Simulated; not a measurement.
# MnO2: symmetry broken, then relaxed, part 3 of 4

Aim: for MnO2, relax the cell and break the symmetry and see whether a relaxation comes back.

DFT PBE+U+D3(BJ), scalar-relativistic, plane waves, PAW.

**4. Relaxing cell and atoms**

Contents of input.yaml:

```yaml
crystal:
  lattice:
    - [1.4559696187, 0.8406044513, 4.5573573958]
    - [-1.4559696187, 0.8406044513, 4.5573573958]
    - [0.0, -1.6812089026, 4.5573573958]
  atoms:
    - { symbol: Mn, position: [0.0, 0.0, 0.0], spin: 3.13 }
    - { symbol: O, position: [0.2638165325, 0.2638165325, 0.2638165325], spin: -0.15 }
    - { symbol: O, position: [0.7361834675, 0.7361834675, 0.7361834675], spin: -0.15 }
basis:
  ecutwfc: 420
kpoints:
  mp_grid: { grid: [12, 12, 12] }
hamiltonian:
  xc: pbe
  dispersion: d3bj
  hubbard: { sites: [{ species: Mn, l: d, u_eff: 3.9 }] }
scf:
  occupations: { method: gaussian, width: 0.02 }
output:
  forces: true
  stress: true
  eigenvalues: true
  populations: true
  write_density: true
  write_potential: true
  elf: true
  volumetric_format: npy
magnetization:
  spin_polarized: true
relax:
  adjacent_minimum: "off"
  f_tol: 0.005
  max_steps: 80
  cell: { stress_tol: 0.05 }
```

Run with:

```
dft run input.yaml --threads 1 --pin off --max-ram 2560MiB --backend cpu --events-out ev --progress --plain --runs-dir out
```

Standard output:

```text
Warning: RAYON_NUM_THREADS=1 ignored (pool sized by the plan → 1); use --threads N
basis.fft_grid_basis auto: the FFT boxes are laid along the combinations [[1, -1, 0], [0, 1, 0], [0, -1, 1]] of the cell's own vectors, 2.912, 4.858 and 2.912 Å long. The dense box has 20×36×20 points. Along the cell's own vectors, as sized, it would have 36×36×36, 3.24 times as many. Of the 12 symmetry operations that the crystal satisfies within crystal.symmetry.tolerance (time reversal apart; of a slab, those that keep its plane) the dense box along the cell's own vectors carries 12, and the one as laid loses 8 of those. basis.fft_grid_basis: typed keeps the cell's own vectors: state it where this run's energies or levels are differenced outside the engine with another run's, or held beside a run that keeps those vectors. Those combinations have planes normal to reciprocal vector 3, as the cell's own vectors have. Each planar average written beside output.write_density, output.write_potential has a row for each plane of the box: 20. The volumetric files lie along those combinations, not along the cell's own vectors: a cube or XSF file states them, and fields.json those of NumPy files.
Mn: projections on atomic orbitals take those of the free atom [Ne] 3s2 3p6 3d5 4s2, of charge +0.00 (hamiltonian.pseudopotentials.projection_atoms); the dataset's partial waves leave at most 9.0e-7 of an orbital's norm unspanned inside its sphere
O: projections on atomic orbitals take those of the free atom [He] 2s2 2p4, of charge +0.00 (hamiltonian.pseudopotentials.projection_atoms); the dataset's partial waves leave at most 1.9e-8 of an orbital's norm unspanned inside its sphere
[... 9 set-up lines as earlier in the session ...]
Crystal: 3 atoms, lattice volume = 33.466 Å³
Basis set: ecut = 420 eV, 657 PW (Γ), FFT grids on a1−a2, a2, −a2+a3, exchange–correlation on 40×72×40 points (8 copies of the dense FFT grid, shifted against one another)
Bands: 20, of which v1, the nominal top of the filled ones, is band 14 counted from 1 (13 counted from 0)
[... 2 set-up lines as earlier in the session ...]
Magnetic group: BNS 166.97 (UNI 1327), of the structure as read, at distance tolerance 3.2e-5 Å
k-points: 189 of 1728
[... 5 set-up lines as earlier in the session ...]
Initial density: superposition of atomic densities (chi_scale 0.1, normalization cell, long waves kept (reshape's long-wave potential 0.11 eV rms))
Starting moments: Σ|m| = 3.43 μB on 3 of 3 sites
[... 2 set-up lines as earlier in the session ...]
SCF iter   1: F=—  HF=-5033.078988 eV  |F-HF|=—  |Δ(HF+E_count)|=         —  Δρ=1.51e-1 (↑1.51e-1 ↓9.56e-2)  dr2=2.15e1  dr2_m=3.80e-1  M=2.839 μB ∫|m|=3.359 μB  β_m=1.00  ethr=3.10e-3  ⟨swp⟩=5.5  Hψ=32778  notcnv=0
preconditioner: auto → none  [metal: Δε(μ)=0.006 eV  Ē_g=13.596 eV  σ=0.020 eV  W_gap=0.16  n_scr=8 (ndim 8)  ℏωp=28.0 eV  f_vac=0.066  D(μ)=2.42/eV (n_scr^D=28)  sad-step TF]
SCF iter   2: F=—  HF=-5031.287166 eV  |F-HF|=—  |Δ(HF+E_count)|=    1.79e0  Δρ=5.68e-2 (↑3.88e-2 ↓5.68e-2)  dr2=1.59e0  dr2_m=2.29e-1  M=3.000 μB ∫|m|=3.702 μB  β_m=1.00  ethr=3.10e-3  ⟨swp⟩=3.4  Hψ=19186  notcnv=0  defer=713
SCF iter   3: F=—  HF=-5031.218321 eV  |F-HF|=—  |Δ(HF+E_count)|=   6.88e-2  Δρ=2.38e-2 (↑2.10e-2 ↓2.38e-2)  dr2=3.99e-1  dr2_m=3.75e-3  M=3.000 μB ∫|m|=3.769 μB  β_m=1.00  ethr=3.10e-3  ⟨swp⟩=3.1  Hψ=14480  notcnv=0  defer=718
SCF iter   4: F=—  HF=-5031.372445 eV  |F-HF|=—  |Δ(HF+E_count)|=   1.54e-1  Δρ=8.71e-3 (↑8.04e-3 ↓8.71e-3)  dr2=2.50e-2  dr2_m=1.43e-3  M=3.000 μB ∫|m|=3.780 μB  β_m=0.30  ethr=1.48e-3  ⟨swp⟩=3.0  Hψ=12947  notcnv=0  defer=722
Mixer restart at iter 4: flushing history
spin-set hold released at iteration 4 (site moments contracting): the magnetisation degrees of freedom join the quasi-Newton model from the next iteration; the mixer history was flushed
SCF iter   5: F=—  HF=-5031.468806 eV  |F-HF|=—  |Δ(HF+E_count)|=   9.64e-2  Δρ=6.45e-3 (↑6.36e-3 ↓6.45e-3)  dr2=2.38e-2  dr2_m=2.93e-4  M=3.000 μB ∫|m|=3.758 μB  β_m=0.65  ethr=9.28e-5  ⟨swp⟩=2.2  Hψ=10784  notcnv=0  defer=722
SCF iter   6: F=—  HF=-5031.666568 eV  |F-HF|=—  |Δ(HF+E_count)|=   1.98e-1  Δρ=2.39e-2 (↑2.39e-2 ↓2.04e-2)  dr2=6.15e-1  dr2_m=3.19e-3  M=3.000 μB ∫|m|=3.721 μB  β_m=0.41  ethr=8.82e-5  ⟨swp⟩=3.6  Hψ=16737  notcnv=0  defer=722  recentre
SCF iter   7: F=—  HF=-5031.580889 eV  |F-HF|=—  |Δ(HF+E_count)|=   8.57e-2  Δρ=4.18e-3 (↑4.18e-3 ↓8.15e-4)  dr2=4.78e-3  dr2_m=1.60e-3  M=3.000 μB ∫|m|=3.688 μB  β_m=0.66  ethr=8.82e-5  ⟨swp⟩=3.1  Hψ=18627  notcnv=0  defer=728
SCF iter   8: F=—  HF=-5031.583247 eV  |F-HF|=—  |Δ(HF+E_count)|=   2.36e-3  Δρ=1.47e-3 (↑1.31e-3 ↓1.47e-3)  dr2=1.16e-4  dr2_m=5.51e-4  M=3.000 μB ∫|m|=3.649 μB  β_m=0.82  ethr=1.77e-5  ⟨swp⟩=2.3  Hψ=11658  notcnv=0  defer=728
SCF iter   9: F=—  HF=-5031.583960 eV  |F-HF|=—  |Δ(HF+E_count)|=   7.13e-4  Δρ=8.25e-4 (↑8.25e-4 ↓7.19e-4)  dr2=1.11e-4  dr2_m=1.36e-4  M=3.000 μB ∫|m|=3.616 μB  β_m=0.86  ethr=4.30e-7  ⟨swp⟩=2.5  Hψ=14239  notcnv=0  defer=728
SCF iter  10: F=—  HF=-5031.584038 eV  |F-HF|=—  |Δ(HF+E_count)|=   7.76e-5  Δρ=3.50e-4 (↑3.50e-4 ↓3.14e-4)  dr2=1.23e-4  dr2_m=3.60e-7  M=3.000 μB ∫|m|=3.600 μB  β_m=0.77  ethr=4.09e-7  ⟨swp⟩=2.1  Hψ=13621  notcnv=0  defer=728
SCF iter  11: F=—  HF=-5031.584013 eV  |F-HF|=—  |Δ(HF+E_count)|=   2.46e-5  Δρ=3.74e-5 (↑3.74e-5 ↓3.45e-5)  dr2=1.02e-6  dr2_m=1.07e-7  M=3.000 μB ∫|m|=3.600 μB  β_m=0.88  ethr=4.09e-7  ⟨swp⟩=2.2  Hψ=9349  notcnv=0  defer=728
SCF iter  12: F=-5031.584013 eV  HF=-5031.584013 eV  |F-HF|=2.78e-8  |Δ(HF+E_count)|=   1.27e-7  Δρ=5.44e-6 (↑3.78e-6 ↓5.44e-6)  dr2=3.79e-8  dr2_m=2.41e-9  M=3.000 μB ∫|m|=3.601 μB  ethr=3.70e-10  ⟨swp⟩=12.6  Hψ=56631  notcnv=0
SCF 1 converged in 12 iterations: F = -5031.584013 eV  dr2 = 3.79e-8
relax step   1: F+E_penalty+E_count = -5031.58401327 eV  Δ(F+E_penalty+E_count) = +0.000e0 eV  max|allowed force component| = 6.473e-3 eV/Å  Δτ_max = 0.0000 Å  P = +0.081 GPa  Ω = 33.466 Å³  (12 SCF iters, dr2 threshold 1.00e-7 eV, accepted)
Crystal: 3 atoms, lattice volume = 33.482 Å³
[... 1 set-up line as earlier in the session ...]
Starting moments: Σ|m| = 3.43 μB on 3 of 3 sites; this step starts from the density that it was given
[... 1 set-up line as earlier in the session ...]
iter 1 solved again at ethr=3.85e-9 eV; its pass at ethr=3.10e-3 eV (dr2=1.04e-6 eV) is discarded
SCF iter   1: F=—  HF=-5031.583945 eV  |F-HF|=—  |Δ(HF+E_count)|=         —  Δρ=3.29e-5 (↑3.29e-5 ↓2.36e-5)  dr2=9.24e-7  dr2_m=8.84e-8  M=3.000 μB ∫|m|=3.601 μB  β_m=0.30  ethr=3.85e-9  ⟨swp⟩=2.9  Hψ=39762  notcnv=0
preconditioner: auto → none  [insulator: Δε(μ)=1.610 eV  Ē_g=14.130 eV  σ=0.020 eV  W_gap=1.00  n_scr=8 (ndim 8)  ℏωp=28.0 eV  f_vac=0.167  D(μ)=0.00/eV (n_scr^D=0)  ε∞_Penn≈4.9]
SCF iter   2: F=—  HF=-5031.583945 eV  |F-HF|=—  |Δ(HF+E_count)|=   9.08e-8  Δρ=3.32e-5 (↑3.32e-5 ↓1.38e-5)  dr2=3.26e-7  dr2_m=7.82e-8  M=3.000 μB ∫|m|=3.601 μB  β_m=0.39  ethr=3.42e-9  ⟨swp⟩=2.3  Hψ=9492  notcnv=0
SCF iter   3: F=—  HF=-5031.583945 eV  |F-HF|=—  |Δ(HF+E_count)|=   6.82e-8  Δρ=1.92e-5 (↑1.48e-5 ↓1.92e-5)  dr2=2.58e-7  dr2_m=2.67e-8  M=3.000 μB ∫|m|=3.601 μB  β_m=0.38  ethr=1.21e-9  ⟨swp⟩=2.7  Hψ=11529  notcnv=0
SCF iter   4: F=—  HF=-5031.583945 eV  |F-HF|=—  |Δ(HF+E_count)|=   2.30e-8  Δρ=1.36e-5 (↑1.36e-5 ↓5.24e-6)  dr2=2.63e-8  dr2_m=2.27e-8  M=3.000 μB ∫|m|=3.601 μB  β_m=0.58  ethr=9.57e-10  ⟨swp⟩=1.8  Hψ=9093  notcnv=0
SCF iter   5: F=-5031.583945 eV  HF=-5031.583945 eV  |F-HF|=1.79e-10  |Δ(HF+E_count)|=   2.73e-8  Δρ=5.58e-6 (↑5.58e-6 ↓3.32e-6)  dr2=2.54e-9  dr2_m=5.78e-9  M=3.000 μB ∫|m|=3.601 μB  ethr=6.39e-11  ⟨swp⟩=7.0  Hψ=36798  notcnv=0
SCF 2 converged in 5 iterations: F = -5031.583945 eV  dr2 = 2.54e-9
relax step   2: F+E_penalty+E_count = -5031.58394523 eV  Δ(F+E_penalty+E_count) = +6.804e-5 eV  max|allowed force component| = 3.522e-3 eV/Å  Δτ_max = 0.0002 Å  P = +0.038 GPa  Ω = 33.482 Å³  energy of the carried Pulay correction = -7.150e-5 eV  (5 SCF iters, dr2 threshold 1.73e-8 eV, accepted)
Initial wavefunctions: pseudopotential atomic-orbital guess (no wavefunctions were taken with the density)
iter 1 solved again at ethr=5.61e-8 eV; its pass at ethr=3.10e-3 eV (dr2=1.52e-5 eV) is discarded
SCF iter   1: F=—  HF=-5031.583995 eV  |F-HF|=—  |Δ(HF+E_count)|=         —  Δρ=5.74e-6 (↑5.74e-6 ↓3.72e-6)  dr2=2.73e-9  dr2_m=5.72e-9  M=3.000 μB ∫|m|=3.601 μB  β_m=0.30  ethr=5.61e-8  ⟨swp⟩=3.9  Hψ=55858  notcnv=0
eigensolver tolerance schedule: the retry pair's looser diagonalisation over-reported the residual by 5555.48 of it (diagonalisation noise at 0.11 of the residual, at the tolerance the schedule requests for it); recorded, not acted on — ethr = c·dr2/N_el stays at c = 1.0e-1
SCF iter   2: F=—  HF=-5031.583994 eV  |F-HF|=—  |Δ(HF+E_count)|=   1.82e-7  Δρ=4.79e-6 (↑2.50e-6 ↓4.79e-6)  dr2=2.14e-9  dr2_m=3.49e-9  M=3.000 μB ∫|m|=3.601 μB  β_m=0.46  ethr=1.01e-11  ⟨swp⟩=2.9  Hψ=14869  notcnv=0
SCF iter   3: F=—  HF=-5031.583994 eV  |F-HF|=—  |Δ(HF+E_count)|=   2.06e-9  Δρ=5.27e-6 (↑5.27e-6 ↓1.22e-6)  dr2=5.81e-9  dr2_m=3.06e-9  M=3.000 μB ∫|m|=3.601 μB  β_m=0.58  ethr=7.92e-12  ⟨swp⟩=2.1  Hψ=10937  notcnv=0
SCF iter   4: F=—  HF=-5031.583994 eV  |F-HF|=—  |Δ(HF+E_count)|=   2.11e-9  Δρ=1.51e-6 (↑1.51e-6 ↓6.61e-7)  dr2=7.42e-10  dr2_m=2.16e-10  M=3.000 μB ∫|m|=3.601 μB  β_m=0.65  ethr=7.92e-12  ⟨swp⟩=2.5  Hψ=11491  notcnv=0
SCF iter   5: F=—  HF=-5031.583994 eV  |F-HF|=—  |Δ(HF+E_count)|=  3.18e-11  Δρ=8.60e-7 (↑8.60e-7 ↓3.41e-7)  dr2=1.89e-10  dr2_m=7.51e-11  M=3.000 μB ∫|m|=3.601 μB  β_m=0.63  ethr=2.75e-12  ⟨swp⟩=2.0  Hψ=10623  notcnv=0
SCF iter   6: F=-5031.583994 eV  HF=-5031.583994 eV  |F-HF|=1.18e-11  |Δ(HF+E_count)|=  2.82e-11  Δρ=1.58e-7 (↑1.58e-7 ↓1.27e-7)  dr2=6.10e-12  dr2_m=1.06e-12  M=3.000 μB ∫|m|=3.601 μB  ethr=1.00e-12  ⟨swp⟩=3.9  Hψ=33895  notcnv=0
SCF 3 converged in 6 iterations: F = -5031.583994 eV  dr2 = 6.10e-12
relax step   3: F+E_penalty+E_count = -5031.58399443 eV  Δ(F+E_penalty+E_count) = -4.921e-5 eV  max|allowed force component| = 3.552e-3 eV/Å  Δτ_max = 0.0000 Å  P = +0.043 GPa  Ω = 33.482 Å³  stress off target by 8.27e-2 GPa  SCF on the basis re-selected at this cell (its energy is not comparable with the rows above)  (6 SCF iters)
[... 10 lines left out ...]
relax step   4: F+E_penalty+E_count = -5031.58382069 eV  Δ(F+E_penalty+E_count) = +1.737e-4 eV  max|allowed force component| = 2.028e-4 eV/Å  Δτ_max = 0.0008 Å  P = +0.002 GPa  Ω = 33.518 Å³  energy of the carried Pulay correction = -1.817e-4 eV  (5 SCF iters, dr2 threshold 1.71e-8 eV, accepted)
iter 1 solved again at ethr=5.72e-8 eV; its pass at ethr=3.10e-3 eV (dr2=1.54e-5 eV) is discarded
SCF iter   1: F=—  HF=-5031.583991 eV  |F-HF|=—  |Δ(HF+E_count)|=         —  Δρ=3.65e-5 (↑3.28e-5 ↓3.65e-5)  dr2=4.05e-8  dr2_m=4.22e-9  M=3.000 μB ∫|m|=3.602 μB  β_m=0.30  ethr=5.72e-8  ⟨swp⟩=3.9  Hψ=55753  notcnv=0
preconditioner: auto → none  [insulator: Δε(μ)=1.613 eV  Ē_g=14.127 eV  σ=0.020 eV  W_gap=1.00  n_scr=8 (ndim 8)  ℏωp=28.0 eV  f_vac=0.168  D(μ)=0.00/eV (n_scr^D=0)  ε∞_Penn≈4.9]
SCF iter   2: F=—  HF=-5031.584011 eV  |F-HF|=—  |Δ(HF+E_count)|=   1.94e-5  Δρ=2.55e-5 (↑2.30e-5 ↓2.55e-5)  dr2=1.98e-8  dr2_m=2.60e-9  M=3.000 μB ∫|m|=3.602 μB  β_m=0.65  ethr=1.50e-10  ⟨swp⟩=2.1  Hψ=11596  notcnv=0
SCF iter   3: F=—  HF=-5031.584029 eV  |F-HF|=—  |Δ(HF+E_count)|=   1.81e-5  Δρ=5.63e-6 (↑5.63e-6 ↓5.19e-6)  dr2=3.97e-8  dr2_m=1.17e-10  M=3.000 μB ∫|m|=3.602 μB  β_m=0.43  ethr=7.33e-11  ⟨swp⟩=2.0  Hψ=11270  notcnv=0
SCF iter   4: F=—  HF=-5031.584029 eV  |F-HF|=—  |Δ(HF+E_count)|=   1.72e-8  Δρ=1.74e-6 (↑1.74e-6 ↓8.93e-7)  dr2=9.40e-10  dr2_m=2.52e-10  M=3.000 μB ∫|m|=3.602 μB  β_m=0.64  ethr=7.33e-11  ⟨swp⟩=2.0  Hψ=9874  notcnv=0
SCF iter   5: F=—  HF=-5031.584029 eV  |F-HF|=—  |Δ(HF+E_count)|=  8.34e-10  Δρ=7.81e-7 (↑7.81e-7 ↓6.33e-7)  dr2=1.19e-10  dr2_m=1.23e-10  M=3.000 μB ∫|m|=3.602 μB  β_m=0.65  ethr=3.48e-12  ⟨swp⟩=2.0  Hψ=10854  notcnv=0
SCF iter   6: F=—  HF=-5031.584029 eV  |F-HF|=—  |Δ(HF+E_count)|=   2.50e-9  Δρ=4.68e-7 (↑4.23e-7 ↓4.68e-7)  dr2=3.98e-11  dr2_m=3.08e-11  M=3.000 μB ∫|m|=3.602 μB  β_m=0.82  ethr=1.00e-12  ⟨swp⟩=5.8  Hψ=30371  notcnv=0
SCF iter   7: F=-5031.584029 eV  HF=-5031.584029 eV  |F-HF|=1.55e-11  |Δ(HF+E_count)|=   2.60e-9  Δρ=2.27e-7 (↑1.73e-7 ↓2.27e-7)  dr2=2.83e-11  dr2_m=4.57e-12  M=3.000 μB ∫|m|=3.602 μB  ethr=1.00e-12  ⟨swp⟩=5.0  Hψ=27668  notcnv=0
SCF 5 converged in 7 iterations: F = -5031.584029 eV  dr2 = 2.83e-11
relax step   5: F+E_penalty+E_count = -5031.58402876 eV  Δ(F+E_penalty+E_count) = -2.081e-4 eV  max|allowed force component| = 2.168e-4 eV/Å  Δτ_max = 0.0000 Å  P = +0.006 GPa  Ω = 33.518 Å³  stress off target by 2.13e-2 GPa  SCF on the basis re-selected at this cell (its energy is not comparable with the rows above)  (7 SCF iters)
basis re-selected at this cell: Δ(F+E_penalty+E_count) = -2.081e-4 eV, ΔP = +0.004 GPa vs the last step (what re-selecting the basis moved, of the pressure what is left beyond the Pulay correction that the steps carried, after the strain that the cell walked since its last selection, with what the two solves' SCF thresholds leave and, on support functions, any second-order correction that the steps lacked; it is no measure of the basis error at this ecutwfc). This SCF's stress stands 2.13e-2 GPa from its target on what of the cell is left free (relax.cell.stress_tol is 5.00e-2 GPa) and its largest allowed force component is 2.17e-4 eV/Å (relax.f_tol is 5.00e-3 eV/Å): within both
SCF converged after 7 iterations
Magnetization: 3.0000 μB (15.0000 up, 12.0000 down)
Absolute magnetization: 3.6027 μB (∫|ρ↑−ρ↓|, with the PAW one-centre terms)
Spin contamination: 0.1449 ħ² per cell (⟨S²⟩ above its minimum at these occupations)
Per-site moments (μB) at R_I (Å): [(2.8496272840520076, 0.7967543027522415), (-0.1343007947268229, 0.7967543027522422), (-0.13430079472682285, 0.7967543027522415)]
Free energy (F): -5031.584029 eV
Harris-Foulkes:  -5031.584029 eV  (|F-HF|=1.55e-11)
Internal energy: -5031.584029 eV  (E = F + TS)
E sigma→0 (E₀):  -5031.584029 eV
Fermi energy:    7.827833 eV
--- Per-component energies (eV) ---
  E_band       = -377.142626
  E_kinetic    = 646.623617
  E_local      = -3512.315289  (includes V_loc(G=0)·N_el)
  E_nonlocal   = 334.137177
  E_hartree    = 1425.868921
  E_xc         = -260.088886
  E_vxc        = -332.227201  (∫ρ·V_xc dr)
  E_hubbard    = 2.312190  (on-site DFT+U / exact-exchange correction)
  E_vhub       = -5.131141  (the Hubbard potential's part of the band-sum identity)
  E_paw        = -1610.855871  (= ΣΔE_a)
  E_vpaw       = -359.972123  (= ΣTr[D̂ρ^β])
  E_aug_tail   = 0.004808  (compensation charges beyond the density's cutoff)
  E_ewald      = -2056.880498
  E_disp       = -0.390199  (pairwise vdW)
  E_smearing   = -0.000000  (= −TS)
  E_closure    = -0.000000  (closes the sum)
  Σ components = -5031.584029   (vs F -5031.584029, Δ=0.00e0)
--- Forces (eV/Å), atoms counted from 1 ---
  atom   1  Mn    -0.00000000     0.00000000     0.00000000
  atom   2  O     -0.00000000     0.00000000    -0.00021685
  atom   3  O      0.00000000    -0.00000000     0.00021685
  max |Σ_I F_I| component: 4.63e-18 eV/Å
--- Stress (GPa, compression-positive) ---
       -0.002244       0.000000      -0.000000
        0.000000      -0.002244      -0.000000
       -0.000000      -0.000000       0.021342
  P = ⅓ Tr σ = 0.0056 GPa (0.056 kbar)
--- Band table (eV; the first three rows and the last of 378) ---
  k-point 0 ↑: bands = ["-74.5353", "-43.1846", "-43.1669", "-43.1669", "-11.6294", "-9.3357", "0.4488", "1.2024", "1.2024", "3.2122", "3.2122", "6.1279", "6.4047", "6.4047", "6.8175", "10.0201", "10.0201", "14.4262", "17.5827", "22.4520"]
  k-point 1 ↑: bands = ["-74.5342", "-43.1833", "-43.1755", "-43.1689", "-11.5429", "-9.3679", "0.5474", "1.1674", "1.2986", "3.1191", "3.1631", "5.8877", "6.3978", "6.4205", "6.8975", "9.7917", "9.9681", "14.7598", "17.9114", "22.4533"]
  k-point 2 ↑: bands = ["-74.5315", "-43.1991", "-43.1796", "-43.1742", "-11.2993", "-9.4554", "0.7762", "1.1223", "1.5779", "2.8892", "3.0068", "5.4383", "6.3080", "6.3980", "7.0210", "9.2596", "9.8559", "15.6353", "18.7356", "22.4553"]
  k-point 188 ↓: bands = ["-70.8807", "-39.6610", "-39.6610", "-39.4782", "-11.5767", "-9.7644", "3.0021", "3.0021", "3.5653", "5.2525", "6.1036", "6.1036", "9.9278", "9.9278", "11.1739", "12.0784", "12.0784", "16.9389", "17.2399", "21.6365"]
Occupation matrices written to <dir>
--- Relaxed structure (3 steps of the walk, 3 accepted, 2 SCFs on fresh bases) ---
  F+E_penalty+E_count = -5031.58402876 eV   max|allowed force component| = 2.168e-4 eV/Å   (the final SCF, on the basis selected at the relaxed cell)
  cell:  # Å, volume = 33.5183 Å³
    - [1.456018654622069, 0.8406327621911679, 4.564122096839445]
    - [-1.456018654622069, 0.8406327621911679, 4.564122096839445]
    - [2.0193434899406834e-33, -1.6812655243823365, 4.564122096839445]
  atoms:
    - { symbol: Mn, position: [-1.636206114424266e-36, 1.1195890610008267e-36, 2.2774418921795452e-36] }
    - { symbol: O, position: [0.2638887002765745, 0.2638887002765745, 0.2638887002765745] }
    - { symbol: O, position: [0.7361112997234251, 0.7361112997234251, 0.7361112997234251] }
--- Löwdin populations: 3 sites ---
  site symbol       q [e]    m [muB]
     0     Mn     13.5370     3.2510
     1      O      6.6707    -0.1388
     2      O      6.6707    -0.1388
  spilling = 0.004506 (of n_electrons = 27.000000)
```

Wall time 1.9 min (1 thread of Arm Neoverse V1, shared host); peak memory 0.53 GiB.

The steps of the relaxation:

| step | E - E(step 1) (eV/cell) | largest force component (eV/Å) | pressure (GPa) | volume (Å³) |
| --- | --- | --- | --- | --- |
| 1 | 0.0000 | 0.0065 | 0.08 | 33.47 |
| 2 | 0.0001 | 0.0035 | 0.04 | 33.48 |
| 3 | 0.0000 | 0.0036 | 0.04 | 33.48 |
| 4 | 0.0002 | 0.0002 | 0.00 | 33.52 |
| 5 | 0.0000 | 0.0002 | 0.01 | 33.52 |

Step 1 is the start. Steps 3, 5 each repeat the geometry before them on a plane-wave basis chosen anew, so the energy can jump there without any move.

Lengths and angles in the start's conventional setting:

|  | before | after | change |
| --- | --- | --- | --- |
| a (Å) | 2.912 | 2.912 | 0.0 % |
| b (Å) | 2.912 | 2.912 | 0.0 % |
| c (Å) | 13.672 | 13.692 | +0.1 % |
| volume (Å³/atom) | 11.16 | 11.17 | +0.2 % |
| shortest distance (Å) | 1.931 | 1.932 | 0.0 % |
| space group (0.01 Å) | R-3m | R-3m | same |

The run keeps the 12 symmetry operations of the start, so it could not have lowered the symmetry.

Per atom:

```
atom  moment in the atom's sphere (μB)  Löwdin electrons
 Mn1                              2.85             13.54
  O2                             -0.13              6.67
  O3                             -0.13              6.67
```

The maps below are laid out on this run's own conventional cell (a, b, c = 2.912, 2.912, 13.692 Å).

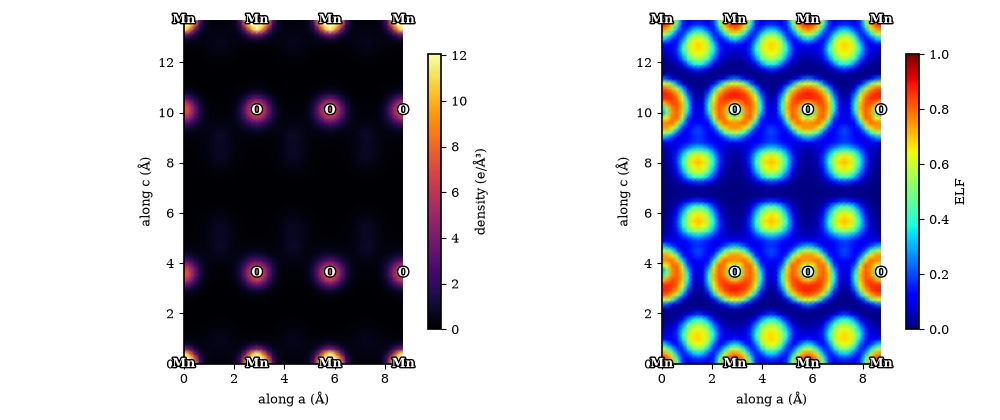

Density (left) and ELF (right) in a lattice plane of the grid's cell (edges 2.91 and 13.69 Å, at 0.000 of the third edge), which holds Mn and O. Only atoms in the plane are labelled; the density scale stops at 12.04 e/Å³. Both are smooth fields of the valence electrons: close to the nuclei they are not physical.

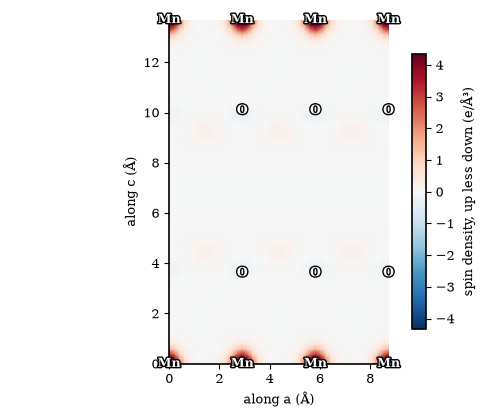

Spin density in a lattice plane of the grid's cell (edges 2.91 and 13.69 Å, at 0.000 of the third edge), which holds Mn and O.

The highest ELF values outside the cores: 0.88 beside O, off the lines to its neighbours, 0.7 Å from O; 0.85 on the O–Mn line, 0.6 Å from O; 0.82 in the shell around O, 0.6 Å from O.

(Part 3 of 4 ends here.)
